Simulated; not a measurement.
## CaCu2S2: convergence and level of theory in optics

Settings are changed, step by step, from a base run on CaCu2S2.

Program: an electronic-structure code. Level of theory: DFT, PBE, plane-wave PAW, default files, scalar-relativistic, independent-particle optical response without local fields. Results are calculated unless marked as measured.

### 1. The structure

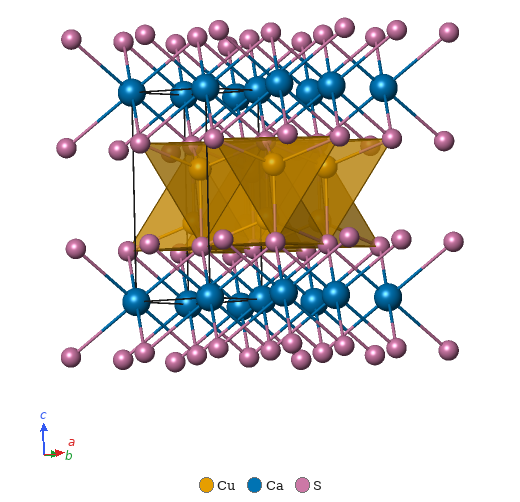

Start, viewed slightly off an axis; copper orange, calcium blue, sulfur pink. 2×2×1 cells are drawn. Some periodic images of atoms are drawn too.

### 2. Spectrum

The spectrum is a sum over vertical transitions between filled and empty bands at the fixed density, so many empty bands are needed.

File input.yaml:

```yaml
crystal:
  lattice:
    - [3.9399999606, 0.0, 0.0]
    - [-1.9699999803, 3.4121400568, 0.0]
    - [0.0, 0.0, 6.523]
  atoms:
    - { symbol: Cu, position: [0.6666666667, 0.3333333333, 0.62351] }
    - { symbol: Cu, position: [0.3333333333, 0.6666666667, 0.37649] }
    - { symbol: Ca, position: [0.0, 0.0, 0.0] }
    - { symbol: S, position: [0.6666666667, 0.3333333333, 0.2537] }
    - { symbol: S, position: [0.3333333333, 0.6666666667, 0.7463] }
kpoints:
  mp_grid: { grid: [7, 7, 4] }
scf:
  occupations: { method: fixed }
hamiltonian:
  xc: pbe
  pseudopotentials: { kind: paw }
output:
  optics:
    e_range: [0, 22]
    de: 0.05
    sigma: 0.2
    nscf_kmesh: { grid: [9, 9, 5] }
    bands: { spectra_wanted_up_to: 22 }
```

Command:

```bash
dft run input.yaml --threads 4 --pin off --max-ram 8192MiB --backend cpu --events-out ev --progress --plain --runs-dir out
```

Numbers of over 12 decimals in the logs are rounded to 6 here.

What it wrote:

```text
[...]
Crystal: 5 atoms, lattice volume = 87.694 Å³
Basis set: ecut = 420 eV, 1761 PW (Γ)
Bands: 36, of which v1, the nominal top of the filled ones, is band 30 counted from 1 (29 counted from 0)
[...]
Space group: P-3m1 (ITA 164), of the structure as read, at distance tolerance 4.4e-5 Å
k-points: 28 of 196
[...]
preconditioner: auto → Resta (q_TF=auto, 2.561 Å⁻¹)  ε∞=7.4  [insulator: Δε(μ)=1.075 eV  Ē_g=10.172 eV  n_scr=22 (ndim 8)  ℏωp=25.7 eV  f_vac=0.020  ε∞_Penn≈7.4]
[...]
SCF 1 converged in 11 iterations: F = -16876.012622 eV  dr2 = 3.48e-12
[...]
SCF converged after 11 iterations
Free energy (F): -16876.012622 eV
[...]
Fermi energy:    9.987047 eV
[...]
(head of the table of spectra)
# eps_inf(xx yy zz) = 8.679884 8.679884 9.039063
# eps_inf_bands = all
# eps_inf_summed_bands(xx yy zz) = 8.609625 8.609625 8.968692
# eps_inf_completed(xx yy zz) = 8.679884 8.679884 9.039063
# k_sum = mesh_cells
# eps2_relative_error = 0.0007
# eps_inf_relative_error = 0.0037
# f_sum_n_eff(xx yy zz) = 26.294209 26.294209 26.317686 of n_electrons = 60.000000
# f_sum_n_eff_momentum_only(xx yy zz) = 25.618824 25.618824 25.621509
# n_bands = 82
# n_bands_set_by = photon_energy
# valid_up_to_ev = 30.818338
# evaluated_top_ev = 147.050000
# all_electron_strengths = true
# band_completion = completed
# lanczos_steps = 8
# wanted_up_to_ev = 22.000000
# change_inside_cells = 0.0006 (estimated)
```

Wall time 74 s (4 threads of Intel Xeon Platinum 8259CL at 2.50GHz (Skylake/Cascade Lake), shared host); peak memory 1.8 GiB; 4.8 min of CPU time.

Read-outs, printed or worked out from the files:

| Property | Result |
| --- | --- |
| electronic dielectric constant ε∞, mean over x, y and z (by symmetry where fewer were run) | 8.800 |
| absorption onset, first axis (α over 10⁴ cm⁻¹, or the direct gap if that lies higher) | 1.189 eV |
| main peak of Im epsilon, first axis | 3.554 eV |
| centre of weight of the strongest loss peak in the window | 17.48 eV |
| photocurrent from vertical transitions in a film 500 nm thick on a perfect mirror (two passes), AM1.5G, no front reflection, all carriers collected | 39.67 mA/cm² |
| least direct gap on the mesh | 1.077 eV |
| bands summed | 82 |
| spectra valid up to | 30.82 eV |
| program's estimate of the k-sum error in Im epsilon | 0.07 % |
| electrons in the f-sum | 26.29 |

The Im ε has structure finer than the step of the table below, so its rows give means over 2 eV, whole bins alone (the curve runs from 0 to 22 eV). Peaks (eV: height): E ∥ x or y 3.5: 9.57, 7.0: 8.77; E ∥ z 3.0: 13.9, 7.0: 9.97.

Im ε against photon energy; means over each step:

```tsv
photon energy (eV)	E ∥ x or y	E ∥ z
2	2.88	3.13
4	7.99	8.57
6	7.11	7.35
8	6.66	6.17
10	2.53	2.68
12	1.65	1.65
14	0.961	1.02
16	0.694	0.805
18	0.490	0.354
20	0.288	0.279
```

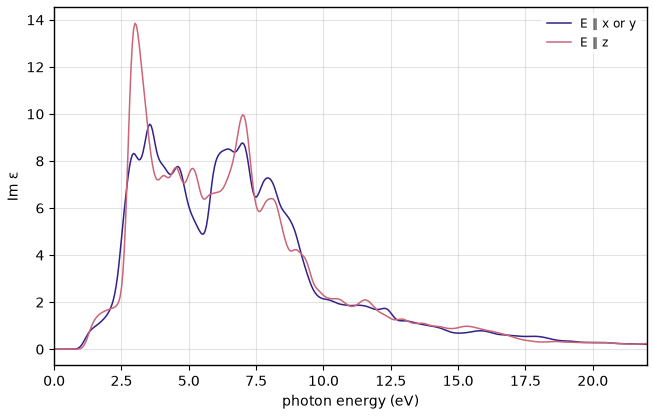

Im ε against photon energy.

### 3. Sum at the mesh points, 9×9×5

Without k·p interpolation the sum runs over the mesh points alone, as most programs do it; it is cheaper and noisier.

Changes to input.yaml since step 2:

```diff
@@ -24,2 +24,3 @@
     nscf_kmesh: { grid: [9, 9, 5] }
+    kdotp_interpolation: "off"
     bands: { spectra_wanted_up_to: 22 }
```

What it wrote:

```text
[...]
Crystal: 5 atoms, lattice volume = 87.694 Å³
Basis set: ecut = 420 eV, 1761 PW (Γ)
Bands: 36, of which v1, the nominal top of the filled ones, is band 30 counted from 1 (29 counted from 0)
[...]
k-points: 28 of 196
[...]
SCF 1 converged in 11 iterations: F = -16876.012622 eV  dr2 = 3.48e-12
[...]
SCF converged after 11 iterations
Free energy (F): -16876.012622 eV
[...]
Fermi energy:    9.987047 eV
[...]
(head of the table of spectra)
# eps_inf(xx yy zz) = 8.834441 8.834441 9.080505
# eps_inf_bands = all
# eps_inf_summed_bands(xx yy zz) = 8.764182 8.764182 9.010133
# eps_inf_completed(xx yy zz) = 8.834441 8.834441 9.080505
# k_sum = mesh_points (output.optics.kdotp_interpolation: off)
# eps_inf_relative_error = 0.0115
# f_sum_n_eff(xx yy zz) = 26.302522 26.302522 26.320353 of n_electrons = 60.000000
# f_sum_n_eff_momentum_only(xx yy zz) = 25.635571 25.635571 25.623321
# n_bands = 82
# n_bands_set_by = photon_energy
# valid_up_to_ev = 31.070751
# evaluated_top_ev = 146.750000
# all_electron_strengths = true
# band_completion = completed
# lanczos_steps = 8
# wanted_up_to_ev = 22.000000
```

It took 14 s on 4 threads; peak memory 0.76 GiB; 49 s of CPU time.

This step gave:

- electronic dielectric constant ε∞, mean over x, y and z (by symmetry where fewer were run): 8.916
- centre of weight of the strongest loss peak in the window: 17.55 eV
- spectra valid up to: 31.07 eV
- electrons in the f-sum: 26.30

The sum runs over mesh points 0.20 Å⁻¹ apart with no interpolation, so peaks are partly noise of the mesh and static values carry its error.

The Im ε, E ∥ x or y has structure finer than the step of the table below, so its rows give means over 1 eV, whole bins alone (the curve runs from 0 to 22 eV). Peaks (eV: height): base run 3.5: 9.57, 7.0: 8.77; sum at the mesh points, 9×9×5 3.6: 10.3, 6.5: 8.82, 7.8: 7.60.

The runs together, line E ∥ x or y. Im ε, E ∥ x or y against photon energy; means over each step:

```tsv
photon energy (eV)	base run	sum at the mesh points, 9×9×5
1	0.313	0.413
2	1.92	2.18
3	7.78	7.57
4	8.17	8.29
5	6.28	6.26
6	7.27	7.24
7	8.05	8.07
8	6.79	6.79
9	4.61	4.63
10	2.22	2.24
11	1.88	1.86
12	1.73	1.73
13	1.23	1.23
14	0.976	0.979
15	0.717	0.731
16	0.734	0.717
17	0.580	0.585
18	0.515	0.513
19	0.352	0.354
20	0.283	0.284
21	0.243	0.241
```

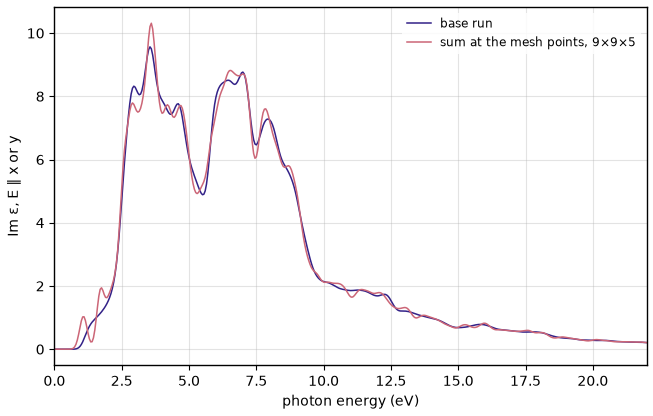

Im ε, E ∥ x or y against photon energy.

ε∞ goes from 8.80 to 8.92, the least direct gap stays at 1.08 eV and the centre of weight of the strongest loss peak goes from 17.5 to 17.6 eV, in 18 % of the base run's time.

### 4. Norm-conserving files

The geometry of step 2 again, with the potentials and the cutoff changed.

Another family of potentials for the same physics.

This step: DFT, PBE, plane waves, norm-conserving files, scalar-relativistic, independent-particle optical response without local fields.

Changes to input.yaml since step 3:

```diff
@@ -17,3 +17,3 @@
   xc: pbe
-  pseudopotentials: { kind: paw }
+  pseudopotentials: { kind: nc }
 output:
@@ -24,3 +24,2 @@
     nscf_kmesh: { grid: [9, 9, 5] }
-    kdotp_interpolation: "off"
     bands: { spectra_wanted_up_to: 22 }
```

The cutoff isn't typed and follows the default for these files.

What it wrote:

```text
[...]
Crystal: 5 atoms, lattice volume = 87.694 Å³
Basis set: ecut = 1251.723767 eV, 8797 PW (Γ)
Bands: 36, of which v1, the nominal top of the filled ones, is band 30 counted from 1 (29 counted from 0)
[...]
k-points: 28 of 196
[...]
SCF 1 converged in 11 iterations: F = -11984.232102 eV  dr2 = 4.34e-9
[...]
SCF converged after 11 iterations
Free energy (F): -11984.232102 eV
[...]
Fermi energy:    10.183047 eV
[...]
(head of the table of spectra)
# eps_inf(xx yy zz) = 8.668536 8.668536 9.034342
# eps_inf_bands = all
# eps_inf_summed_bands(xx yy zz) = 8.593864 8.593864 8.959582
# eps_inf_completed(xx yy zz) = 8.668536 8.668536 9.034342
# k_sum = mesh_cells
# eps2_relative_error = 0.0008
# eps_inf_relative_error = 0.0037
# f_sum_n_eff(xx yy zz) = 26.357073 26.357073 26.382066 of n_electrons = 60.000000
# f_sum_n_eff_momentum_only(xx yy zz) = 39.351155 39.351155 39.440307
# n_bands = 82
# n_bands_set_by = photon_energy
# valid_up_to_ev = 30.837546
# evaluated_top_ev = 147.050000
# band_completion = completed
# lanczos_steps = 15
# wanted_up_to_ev = 22.000000
# change_inside_cells = 0.0006 (estimated)
```

Elapsed: 2.1 min, on 4 threads; peak memory 2.6 GiB.

This step gave:

```
electronic dielectric constant ε∞, mean over x, y and z (by symmetry where fewer were run)                                                          : 8.790
absorption onset, first axis (α over 10⁴ cm⁻¹, or the direct gap if that lies higher)                                                               : 1.197 eV
main peak of Im epsilon, first axis                                                                                                                 : 3.558 eV
centre of weight of the strongest loss peak in the window                                                                                           : 17.45 eV
photocurrent from vertical transitions in a film 500 nm thick on a perfect mirror (two passes), AM1.5G, no front reflection, all carriers collected : 39.45 mA/cm²
least direct gap on the mesh                                                                                                                        : 1.084 eV
spectra valid up to                                                                                                                                 : 30.84 eV
program's estimate of the k-sum error in Im epsilon                                                                                                 : 0.08 %
electrons in the f-sum                                                                                                                              : 26.36
```

The runs together, line E ∥ x or y. Im ε, E ∥ x or y against photon energy; read off at these points:

```tsv
photon energy (eV)	base run	norm-conserving files
0.0	0	0
1.0	0.150	0.139
2.0	1.53	1.50
3.0	8.29	8.25
3.6	9.50	9.49
4.0	7.87	7.84
5.0	6.07	6.11
6.0	7.97	7.95
7.0	8.77	8.76
8.0	7.25	7.27
9.0	4.79	4.83
10.0	2.14	2.16
11.0	1.85	1.87
12.0	1.69	1.70
13.0	1.21	1.22
14.0	0.984	0.993
15.0	0.683	0.693
16.0	0.767	0.779
17.0	0.580	0.592
18.0	0.537	0.547
19.0	0.350	0.357
20.0	0.281	0.286
21.0	0.239	0.245
22.0	0.210	0.216
```

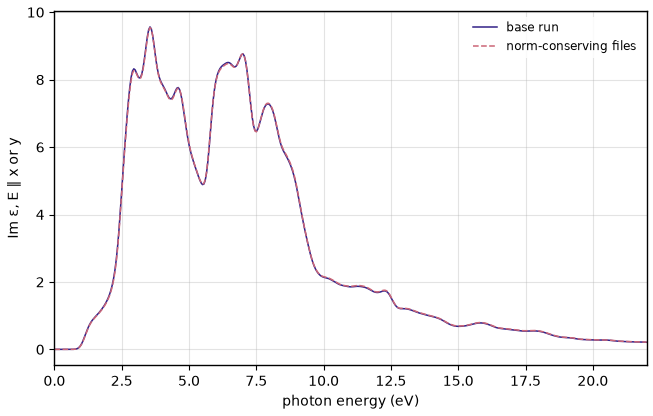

Im ε, E ∥ x or y, plotted against photon energy.

ε∞ hardly moves (8.800 to 8.790), the least direct gap stays at 1.08 eV, the onset goes from 1.19 to 1.20 eV and the main peak hardly moves (3.554 to 3.558 eV), at 1.7 times the base run's time.

### 5. All-electron LAPW

An all-electron basis checks the pseudopotential approximation; it sums at mesh points, without interpolation.

This step: DFT, PBE, all-electron LAPW, scalar-relativistic, independent-particle optical response without local fields.

Changes to input.yaml since step 4:

```diff
@@ -17,3 +17,3 @@
   xc: pbe
-  pseudopotentials: { kind: nc }
+  pseudopotentials: { kind: all_electron, lapw: {} }
 output:
```

What it wrote:

```text
[...]
Crystal: 5 atoms, lattice volume = 87.694 Å³
Basis set: ecut = 307.308879 eV, 1099 PW (Γ), exchange–correlation at level 2
Bands: 51, of which v1, the nominal top of the filled ones, is band 42 counted from 1 (41 counted from 0)
[...]
k-points: 28 of 196
[...]
SCF 1 converged in 16 iterations: F = -130313.083233 eV  dr2 = 1.18e-12
[...]
SCF converged after 16 iterations
Free energy (F): -130313.083233 eV
[...]
Fermi energy:    10.475852 eV
[...]
(head of the table of spectra)
# eps_inf(xx yy zz) = 8.771072 8.771072 9.021046
# eps_inf_bands = summed_not_served
# eps_inf_summed_bands(xx yy zz) = 8.771072 8.771072 9.021046
# eps_inf_relative_error = 0.0113
# f_sum_n_eff(xx yy zz) = 30.906576 30.906576 30.988311 of n_electrons = 84.000000
# n_bands = 105
# n_bands_set_by = photon_energy
# valid_up_to_ev = 36.365138
# evaluated_top_ev = 448.200000
```

Run time: 41 s. Hardware: 4 threads; peak memory 1.1 GiB.

Numbers from this step:

```
electronic dielectric constant ε∞, mean over x, y and z (by symmetry where fewer were run) : 8.854
centre of weight of the strongest loss peak in the window                                  : 18.01 eV
least direct gap on the mesh                                                               : 1.079 eV
bands summed                                                                               : 105
spectra valid up to                                                                        : 36.37 eV
electrons in the f-sum                                                                     : 30.91
```

The sum runs over mesh points 0.20 Å⁻¹ apart with no interpolation, so peaks are partly noise of the mesh and static values carry its error.

The Im ε, E ∥ x or y has structure finer than the step of the table below, so its rows give means over 1 eV, whole bins alone (the curve runs from 0 to 22 eV). Peaks (eV: height): base run 3.5: 9.57, 7.0: 8.77; all-electron LAPW 3.6: 10.3, 6.5: 8.81, 7.8: 7.60.

The runs together, line E ∥ x or y. Table of Im ε, E ∥ x or y by photon energy; means over each step:

```tsv
photon energy (eV)	base run	all-electron LAPW
1	0.313	0.410
2	1.92	2.17
3	7.78	7.57
4	8.17	8.29
5	6.28	6.25
6	7.27	7.23
7	8.05	8.07
8	6.79	6.79
9	4.61	4.63
10	2.22	2.24
11	1.88	1.86
12	1.73	1.73
13	1.23	1.23
14	0.976	0.978
15	0.717	0.731
16	0.734	0.716
17	0.580	0.583
18	0.515	0.512
19	0.352	0.353
20	0.283	0.283
21	0.243	0.240
```

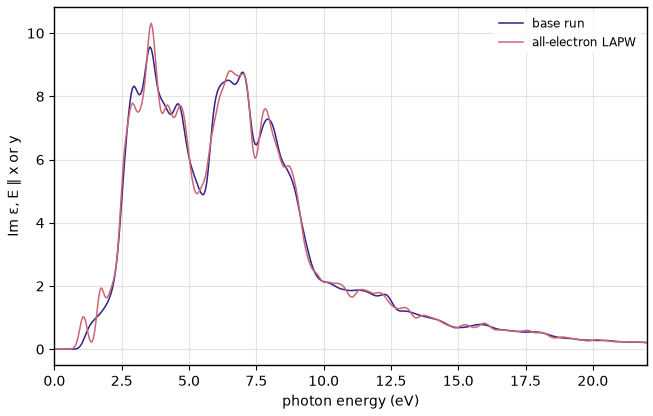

Im ε, E ∥ x or y, plotted against photon energy.

ε∞ goes from 8.80 to 8.85, the least direct gap stays at 1.08 eV and the centre of weight of the strongest loss peak goes from 17.5 to 18.0 eV, in 56 % of the base run's time. This run lacks the estimate for the higher bands; the summed bands alone gave 8.73 in the other. Part of this change is the error of a sum at mesh points without interpolation, not the method.

### 6. Runs side by side

Times are for 4 threads of Intel Xeon Platinum 8259CL at 2.50GHz (Skylake/Cascade Lake), shared host. Results by setting:

```tsv
no.	run	electronic dielectric constant ε∞, mean over x, y and z (by symmetry where fewer were run)	centre of weight of the strongest loss peak in the window (eV)	least direct gap on the mesh (eV)	time	memory (GiB)
1	spectrum	8.800	17.48	1.077	74 s	1.8
2	sum at the mesh points, 9×9×5 (k not converged)	8.916	17.55	1.077	14 s	0.76
3	norm-conserving files	8.790	17.45	1.084	2.1 min	2.6
4	all-electron LAPW (k not converged)	8.854	18.01	1.079	41 s	1.1
```

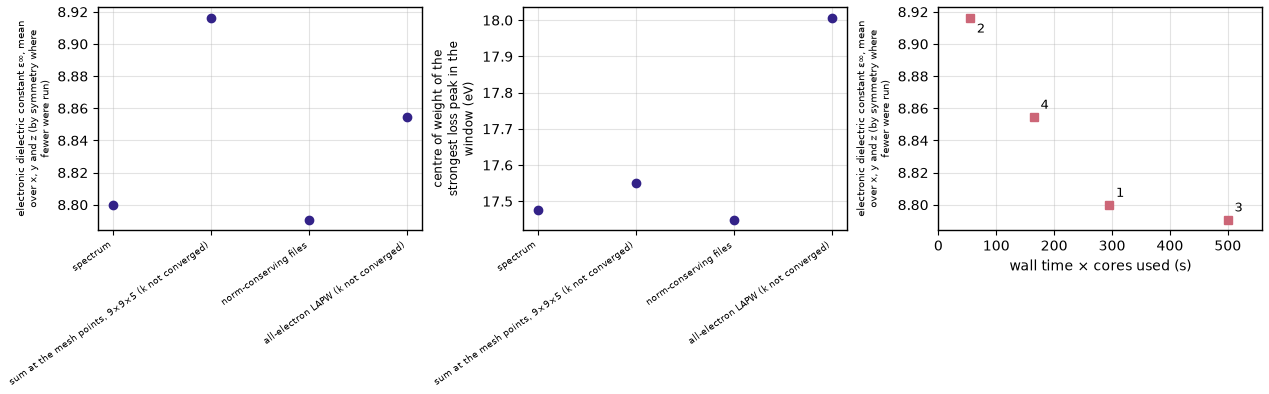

The series as plots; the last panel sets the first result against cost, with the runs numbered as in the table.

### 7. Summary of results

```yaml
electronic_dielectric_constant_eps_infinity_mean_over_x_y_and_z_by_symmetry_where_fewer_were_run_independent_particles: 8.80
absorption_onset_first_axis_alpha_over_1e4_cm_minus1_or_the_direct_gap_if_that_lies_higher: 1.19 eV
main_peak_of_im_epsilon_first_axis: 3.55 eV
centre_of_weight_of_the_strongest_loss_peak_in_the_window_first_axis: 17.5 eV
photocurrent_from_vertical_transitions_in_a_film_500_nm_thick_on_a_perfect_mirror_two_passes_am1p5g_no_front_reflection_all_carriers_collected: 39.7 mA/cm²
```

What this shows: ε∞ moves most in “all-electron LAPW, against the summed bands alone” (+1 %, partly through the sum over k) and “sum at the mesh points, 9×9×5” (+1 %). It changes by under 1 % in “norm-conserving files”. The absorption coefficient passes 10⁴ cm⁻¹ at 1.19 eV, in the infrared, so it absorbs across the visible. Excitons and phonon-assisted transitions are missing, and so are local fields; PBE gaps are as a rule too small, which pulls the onset down and ε∞ up. In the base run ε includes the program's bounded estimate of what the bands above those summed add.

[Logs are printed without paths, hosts, clocks, repeated set-up lines and the standing remarks that a program may print on its own settings, such as how far it seeks lower states.]

[Hosts, paths, dates, database ids (printed as entryN), source tags and the programs' standing remarks are cut or masked in the printed files.]
